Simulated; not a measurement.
# GaN (P6_3mc): Ta_Ga, q = −1, part 2 of 2

One charge state (−1) of a substitutional impurity in GaN (P6_3mc), run in a cell of 72 host atoms with 1 Ga taken out and 1 Ta put in.

Plane-wave PAW DFT, r2SCAN; relaxation and single points of a defect supercell at fixed charge in a uniform background.

So far: Set-up; Relaxation, r2SCAN.

## (2) Relaxation, r2SCAN (continued)

Level of this step: plane-wave PAW DFT, r2SCAN; relaxation of all atoms of a defect supercell at fixed charge in a uniform background; PAW set soft_1.

Relaxation path:

| step | energy less that of the first step (eV) | largest force component (eV/Å) |
| --- | --- | --- |
| 1 | 0.0000 | 3.1092 |
| 2 | -1.8140 | 1.1924 |
| 3 | -2.2102 | 1.2015 |
| 4 | -2.3220 | 0.1708 |
| 5 | -2.3259 | 0.0471 |
| 6 | -2.3267 | 0.0312 |
| 7 | -2.3268 | 0.0115 |

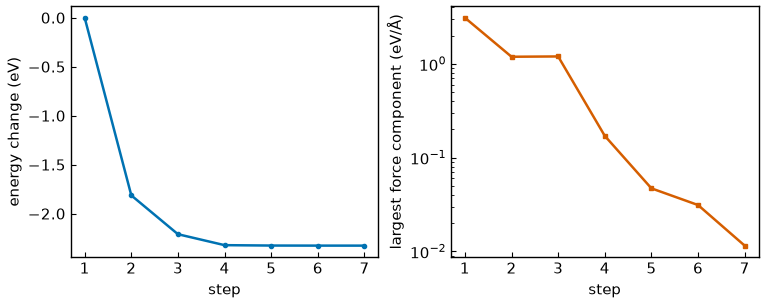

Energy and largest force along the relaxation.

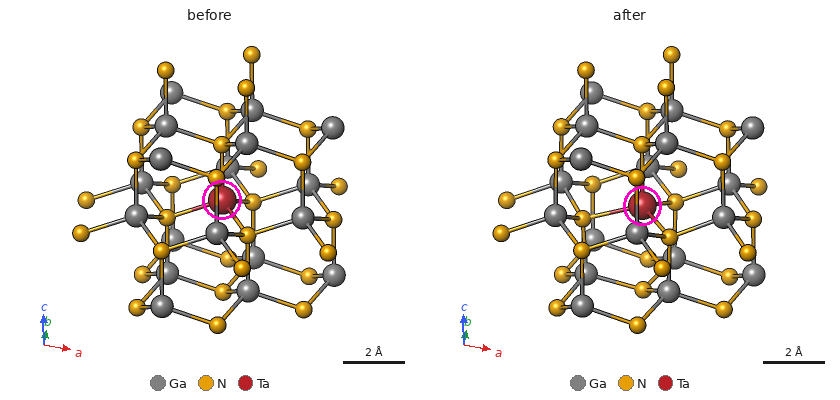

Before and after: the atoms that start within 5 Å of the centre. Ta34, which moves most, is ringed if it is among them.

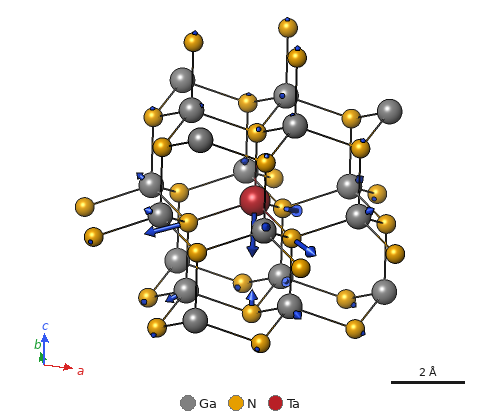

Displacements in the relaxation from the typed sites near the centre, exaggerated, the mean shift taken out; the longest in the cell stands for 0.19 Å.

The atoms that moved most (Å, from the sites as typed, ahead of the random displacement, the mean shift of all atoms taken out):

| atom | dx | dy | dz | length |
| --- | --- | --- | --- | --- |
| Ta34 | -0.005 | 0.004 | -0.192 | 0.192 |
| N43 | -0.001 | 0.149 | -0.046 | 0.156 |
| N11 | -0.132 | -0.070 | -0.042 | 0.155 |
| N35 | 0.126 | -0.072 | -0.027 | 0.148 |
| N36 | -0.001 | 0.001 | 0.071 | 0.071 |
| Ga41 | 0.001 | 0.050 | -0.032 | 0.060 |
| Ga9 | -0.042 | -0.025 | -0.027 | 0.056 |
| Ga33 | 0.040 | -0.024 | -0.018 | 0.050 |

The largest force component ends at 0.0115 eV/Å, within the tolerance of 0.02 eV/Å. The energy fell by 2.33 eV, counted from the randomly displaced start.

Neighbours of Ta34 at the end:

| atom | distance (Å) |
| --- | --- |
| N43 | 2.043 |
| N11 | 2.044 |
| N35 | 2.046 |
| N40 | 2.154 |
| N36 | 2.968 |
| Ga33 | 3.070 |
| Ga9 | 3.073 |
| Ga41 | 3.077 |

## (3) Levels and charges at this geometry

Defect states can disperse in a cell of this size, so the energy is taken again at a 2×2×2 shifted mesh, on the relaxed structure. This run also reports how far each state near the gap is spread, and the spin density at the nuclei.

The sampling is now a 2×2×2 shifted mesh.

qm1_M1.point/input.yaml reads:

```yaml
crystal:
  checkpoint: "../qm1_M1.relax.run"
  host: checkpoint
total_charge: -1
basis:
  ecutwfc: 500
  xc_grid: 2
hamiltonian:
  xc: r2scan
  pseudopotentials: { kind: paw, paw: { folder: soft_1 } }
kpoints:
  mp_grid: { grid: [2, 2, 2], shift: [0.5, 0.5, 0.5] }
magnetization:
  spin_polarized: true
  initial_magnetization: 1
  spin_locking: { lock_magnetization: hard }
scf:
  occupations: { method: fermi_dirac, width: 0.01 }
  max_iter: 100
output:
  forces: true
  eigenvalues: true
  charged_corrections:
    epsilon: [5.83, 5.83, 6.02]
    static_epsilon: [10.1, 10.1, 11.19]
    defect_position: [0.444444, 0.555556, 0.499553]
  eigenstates: { localisation: true }
  populations: true
  efg: {}
checkpoint:
  read: "../qm1_M1.relax.run"
  write: "../qm1_M1.point.run"
  compress: false
  write_wavefunctions: false
  write_every: 100000
```

The run is started by

```sh
> dft run input.yaml --threads 4 --pin off --max-ram 15073MiB --backend cpu --events-out ev --progress --plain --runs-dir out
```

Numbers of over 12 decimals in the logs are rounded to 6 here.

The log of the run:

```text
[...]
crystal.checkpoint: the structure is that of <dir>, a `relax` run, at its step 7: its result, under r2scan at a charge of -1 e; 72 atoms read, 0 with a starting moment; crystal.structure_sha256 for this input is
Ta: output.efg is read without spin–orbit coupling, which moves field gradients at and beside such atoms by some per cent and up to a factor of two; PAW files take it under magnetization.noncollinear and magnetization.spin_orbit
[...]
Crystal: 72 atoms, lattice volume = 818.845 Å³
Basis set: ecut = 500 eV, 20899 PW (Γ), exchange–correlation on 144×144×160 points (8 copies of the dense FFT grid, shifted against one another)
Bands: 397, of which v1, the nominal top of the filled ones, is band 325 counted from 1 (324 counted from 0)
Symmetry: 1 space group operations
[...]
k-points: 4 of 8 (time reversal used)
[...]
Stability of the state it starts from, as read at its close in the collinear treatment: not read, because the mixer in use, unlike msr1, does not test its closes by its own steps (another_mixer); its run was given moments
Starting moments: Σ|m| = 1 μB on 72 of 72 sites; this step starts from the density that it was given
[...]
SCF iter   1: F=—  HF=-156489.136198 eV  |F-HF|=—  |Δ(HF+E_count)|=         —  Δρ=2.34e-3 (↑2.34e-3 ↓1.08e-3)  dr2=1.24e-1  dr2_τ=2.24e-3  dr2_m=7.90e-3  M=1.000 μB ∫|m|=2.435 μB  β_m=1.20  ethr=1.90e-5  ⟨swp⟩=3.0  Hψ=16625  notcnv=0
[...]
spin=Collinear: Kerker preconditioning applied to the charge; magnetization (m = ρ↑ − ρ↓) channel mixes plain (no charge-response kernel on spin).
SCF iter   2: F=—  HF=-156489.145297 eV  |F-HF|=—  |Δ(HF+E_count)|=   9.10e-3  Δρ=3.48e-3 (↑3.48e-3 ↓1.13e-3)  dr2=4.42e-1  dr2_τ=3.12e-3  dr2_m=1.24e-2  M=1.000 μB ∫|m|=2.023 μB  β_m=1.20  ethr=1.90e-5  ⟨swp⟩=2.5  Hψ=6466  notcnv=0
[...]
SCF iter  14: F=-156489.133365 eV  HF=-156489.133365 eV  |F-HF|=1.80e-9  |Δ(HF+E_count)|=   2.47e-8  Δρ=1.35e-6 (↑1.23e-6 ↓1.35e-6)  dr2=3.74e-8  dr2_τ=3.16e-10  dr2_m=7.71e-10  M=1.000 μB ∫|m|=2.618 μB  ethr=1.54e-11  ⟨swp⟩=6.2  Hψ=10935  notcnv=0
SCF 1 converged in 14 iterations: F = -156489.133365 eV  dr2 = 3.74e-8
[...]
SCF iter   6: F=—  HF=-156489.133305 eV  |F-HF|=—  |Δ(HF+E_count)|=   6.29e-4  Δρ=1.12e-4 (↑1.12e-4 ↓4.87e-5)  dr2=2.02e-4  dr2_τ=6.71e-6  dr2_m=3.08e-5  M=1.000 μB ∫|m|=2.616 μB  ethr=1.54e-7  ⟨swp⟩=1.0  Hψ=9279  notcnv=0
at 1 of the mixer's solves, the last at iteration 2, it left a direction of its history that read negative out of its fit and stepped the other way along it
this state was not tested for a lower state beside it, because the mixer in use, unlike msr1, does not test its closes by its own steps (another_mixer; see scf.mixing.algorithm and scf.lower_state_search)
SCF converged after 14 iterations
Magnetization: 1.0000 μB (325.0000 up, 324.0000 down)
Absolute magnetization: 2.5957 μB (∫|ρ↑−ρ↓|, with the PAW one-centre terms)
[...]
Per-site moments (μB) at R_I (Å): [(-0.00155743, 0.801215), (0.00260903, 0.793991), (-0.014599, 0.803602), [... 69 left out ...]
Free energy (F): -156489.133365 eV
[...]
Internal energy: -156489.131145 eV  (E = F + TS)
E sigma→0 (E₀):  -156489.132255 eV
Entropy (-TS):   -0.002220 eV (-0.031 meV/atom)
Fermi energy:    13.178995 (↑ 12.860622, ↓ 13.749043) eV
[...]
--- Forces (eV/Å), atoms counted from 1 ---
  atom   1  Ga    -0.01650010    -0.00112944     0.00184073
  atom   2  Ga     0.03200004    -0.01741714     0.01923670
  [... 8 atoms left out ...]
  atom  11  N      0.08578655     0.03441569     0.04550989
  [... 1 atom left out ...]
  atom  13  Ga    -0.03393761    -0.02860410     0.03316787
  [... 20 atoms left out ...]
  atom  34  Ta     0.05518080    -0.01441095     0.04982024
  atom  35  N     -0.08209843     0.05314432    -0.00317554
  atom  36  N      0.00455665    -0.00199770     0.04714457
  atom  37  Ga     0.02440694    -0.01170908     0.01882426
  [... 2 atoms left out ...]
  atom  40  N     -0.01584144     0.02720168    -0.14045610
  [... 1 atom left out ...]
  atom  42  Ga    -0.01698133     0.07040179     0.00831534
  atom  43  N     -0.00595086    -0.09838529     0.02820593
  [... 1 atom left out ...]
  atom  45  Ga     0.00606728     0.04811810     0.02551601
  [... 27 atoms left out ...]
  max |Σ_I F_I| component: 8.07e-3 eV/Å
--- PAW observables at the nuclei: V_zz in 10²¹ V/m², potentials from the cell's mean, atoms counted from 1 ---
  [... 20 lines on atoms farther from the defect left out ...]
  atom  11  N  V_zz =    -3.137822   η = 0.1831   by run symmetry: allowed
            electrostatic potential = -518.470823 V   contact ρ = 1412.622461 e/Å³   contact ρ_s (e/Å³): all electrons -0.388017, valence -0.373478
  [... 2 lines on atoms farther from the defect left out ...]
  atom  13  Ga V_zz =    -1.206769   η = 0.6868   by run symmetry: allowed
[...]
atom  34  Ta V_zz =    +8.525136   η = 0.2071   by run symmetry: allowed
[...]
atom  35  N  V_zz =    -3.060281   η = 0.1387   by run symmetry: allowed
[...]
atom  36  N  V_zz =    +0.674011   η = 0.1021   by run symmetry: allowed
[...]
atom  37  Ga V_zz =    -1.027103   η = 0.8759   by run symmetry: allowed
[...]
atom  40  N  V_zz =    -1.600099   η = 0.0981   by run symmetry: allowed
[...]
atom  42  Ga V_zz =    -1.458064   η = 0.1869   by run symmetry: allowed
[...]
atom  43  N  V_zz =    -3.144804   η = 0.1895   by run symmetry: allowed
[...]
atom  45  Ga V_zz =    -1.219983   η = 0.6833   by run symmetry: allowed
[...]
F Makov-Payne    = n/a  (the rows are of the electrons' constant alone; dft place-levels tells what screens the charge)
[...]
--- Band table (eV; the first three rows and the last of 8) ---
[...]
[... further k-points left out ...]
--- Löwdin populations: 72 sites ---
  site symbol       q [e]    m [muB]
     0     Ga     12.1680    -0.0088
     1     Ga     12.1905     0.0066
  [... 8 atoms left out ...]
    10      N      5.7870    -0.0088
  [... 1 atom left out ...]
    12     Ga     12.1859     0.0044
  [... 20 atoms left out ...]
    33     Ta     12.0145     1.5886
    34      N      5.7870    -0.0095
    35      N      5.8278    -0.0229
    36     Ga     12.1856     0.0033
  [... 2 atoms left out ...]
    39      N      5.7953    -0.0169
  [... 1 atom left out ...]
    41     Ga     12.1924     0.0079
    42      N      5.7866    -0.0095
  [... 1 atom left out ...]
    44     Ga     12.1860     0.0039
  [... 27 atoms left out ...]
  spilling = 0.001821 (of n_electrons = 649.000000)
```

Run time: 57 min. Hardware: 4 threads of Arm Neoverse V1, shared host; peak memory 11 GiB.

Reading the cycles: dr2 is the Hartree energy of the density residual (eV), the measure of convergence; HF is the Harris–Foulkes estimate of the energy, which meets the free energy F at convergence.

Under r2SCAN at a 2×2×2 shifted mesh the largest force component on this structure is 0.14 eV/Å, so it isn't at rest in these settings.

States next to the filling edge at the first k-point, on the run's own zero (eigenstates.tsv). The participation number counts the atoms that a state is spread over, of 72; bands count from 0.

| spin | band | energy (eV) | occupation | participation | largest share on | share |
| --- | --- | --- | --- | --- | --- | --- |
| down | 318 | 9.011 | 1.00 | 45.0 | N51 | 0.04 |
| down | 319 | 9.059 | 1.00 | 42.2 | N31 | 0.05 |
| down | 320 | 9.073 | 1.00 | 43.3 | N60 | 0.04 |
| down | 321 | 9.274 | 1.00 | 46.4 | N51 | 0.03 |
| down | 322 | 9.312 | 1.00 | 45.7 | N55 | 0.03 |
| down | 323 | 13.469 | 1.00 | 68.8 | N36 | 0.02 |
| down | 324 | 14.070 | 0.00 | 18.4 | Ta34 | 0.20 |
| down | 325 | 14.174 | 0.00 | 40.6 | Ta34 | 0.09 |
| down | 326 | 14.259 | 0.00 | 19.4 | Ta34 | 0.20 |
| down | 327 | 14.365 | 0.00 | 28.0 | Ta34 | 0.15 |
| down | 328 | 14.459 | 0.00 | 9.7 | Ta34 | 0.30 |
| up | 319 | 9.073 | 1.00 | 42.6 | N31 | 0.05 |
| up | 320 | 9.085 | 1.00 | 43.5 | N60 | 0.05 |
| up | 321 | 9.288 | 1.00 | 46.2 | N51 | 0.03 |
| up | 322 | 9.328 | 1.00 | 45.2 | N55 | 0.03 |
| up | 323 | 12.747 | 1.00 | 3.0 | Ta34 | 0.56 |
| up | 324 | 12.833 | 0.94 | 3.0 | Ta34 | 0.56 |
| up | 325 | 13.490 | 0.00 | 66.5 | Ta34 | 0.03 |
| up | 326 | 13.926 | 0.00 | 10.4 | Ta34 | 0.28 |
| up | 327 | 14.133 | 0.00 | 33.1 | Ta34 | 0.12 |
| up | 328 | 14.276 | 0.00 | 17.5 | Ta34 | 0.21 |
| up | 329 | 14.405 | 0.00 | 46.7 | Ta34 | 0.08 |

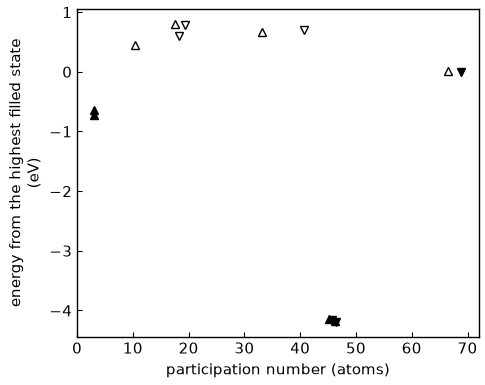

States next to the filling edge at the first k-point: energy against spread. Filled marks are occupied, open marks empty; triangles up and down are the spins.

Löwdin populations of the atoms near the centre, and their excess over far atoms of the same element, which can also hold differences between inequivalent host sites (the log counts sites from 0):

| atom | distance from the centre (Å) | electrons | excess |
| --- | --- | --- | --- |
| Ta34 | 0.19 | 12.015 | - |
| N40 | 1.96 | 5.795 | -0.034 |
| N43 | 2.10 | 5.787 | -0.043 |
| N11 | 2.10 | 5.787 | -0.042 |
| N35 | 2.10 | 5.787 | -0.042 |
| N36 | 3.16 | 5.828 | -0.001 |
| Ga45 | 3.17 | 12.186 | 0.019 |
| Ga13 | 3.18 | 12.186 | 0.019 |

The largest moments in the atoms' spheres: Ta34 0.64, N36 -0.02, N19 -0.01, N3 -0.01, N67 -0.01, N24 -0.01 μB.

From the caveats of place-levels on the r2SCAN run of this state at a 2×2×2 shifted mesh, each cut to its opening words:

- charge −1 (1 μB): it parts from the run at its places by a charge that spreads by about 1.5 Å along one vector (1.4 Å or more is wide), by its potential at epsilon [5.83, 5.83, [...]
- charge −1 (1 μB): a band-filling correction moves a carrier to the host's band edge, which changes its energy by -1.930 eV
- charge −1 (1 μB): its alignment with the host at atomic sites is doubtful: the mean over the far sites moves by -0.0504 eV from their farther parts to their nearer, more than [...]
- charge −1 (1 μB): its moments are held at its close (magnetization.spin_locking), by a field of 0.305 eV a Bohr magneton, and its energy and levels are of the state that this [...]
- charge −1 (1 μB): flagged: look outside group
- charge −1 (1 μB): flagged: stability check not made

## (4) Results

```yaml
charge: −1
total_moment: 1.00 μB, locked in the input
energy_gained_in_the_first_finished_relaxation_of_this_state_as_set_up: 2.33 eV, from the randomly displaced start
largest_displacement_from_the_ideal_sites: 0.19 Å
neighbours_of_ta34: N 2.04, N 2.04, N 2.05, N 2.15, N 2.97, Ga 3.07, Ga 3.07, Ga 3.08 Å
move_of_ta34_off_its_site: 0.19 Å
states_at_the_filling_edge: highest filled above lowest empty
```

In words: At charge −1 the cell relaxes by 2.33 eV from its start (a figure that depends in part on that start) in its first finished relaxation; after the last one (r2SCAN) atoms stand up to 0.19 Å from the ideal sites. place-levels (r2SCAN) holds charge −1 at 1 μB, and puts (0/−1) at 2.35 eV (with band filling) (no change of the lowest state) above the valence top, with a gap of 2.35 eV. The energy fell by 2.327 eV from the randomly displaced start; against the sites as typed, Ta34 ends farthest off, by 0.19 Å, once the mean shift is taken out. Against a neutral run at the same places, place-levels reads the difference in charge as wide (1.51 Å where it is widest against the cell, wide from 1.43 Å); the carrier so read can be that of either run. Under r2SCAN at a 2×2×2 shifted mesh, the highest filled level lies above the lowest empty one, over k-points or spin channels, under a smearing of 0.01 eV. Under r2SCAN at a 2×2×2 shifted mesh, the place-levels run that reads this state adds a band-filling term of -1.93 eV, which it does where it finds carriers beyond a band edge of the host. Keep in mind: r2SCAN makes the gap too small and tends to spread out bound carriers; spin–orbit coupling, which can matter with heavy atoms, is left out; force components of up to 0.14 eV/Å remain in a run at the final settings.

[Logs are printed without paths, hosts, clocks, repeated set-up lines and the standing remarks that a program may print on its own settings, such as how far it seeks lower states.]

[Hosts, paths, dates, database ids (printed as entryN), source tags and the programs' standing remarks are cut or masked in the printed files.]

[A defect's name tells the site on which it was built; relaxed atoms can leave that site.]

[For some hosts the program warned that the k-mesh of the response run may be too coarse for force constants and the static dielectric constant; such warnings are not shown here.]
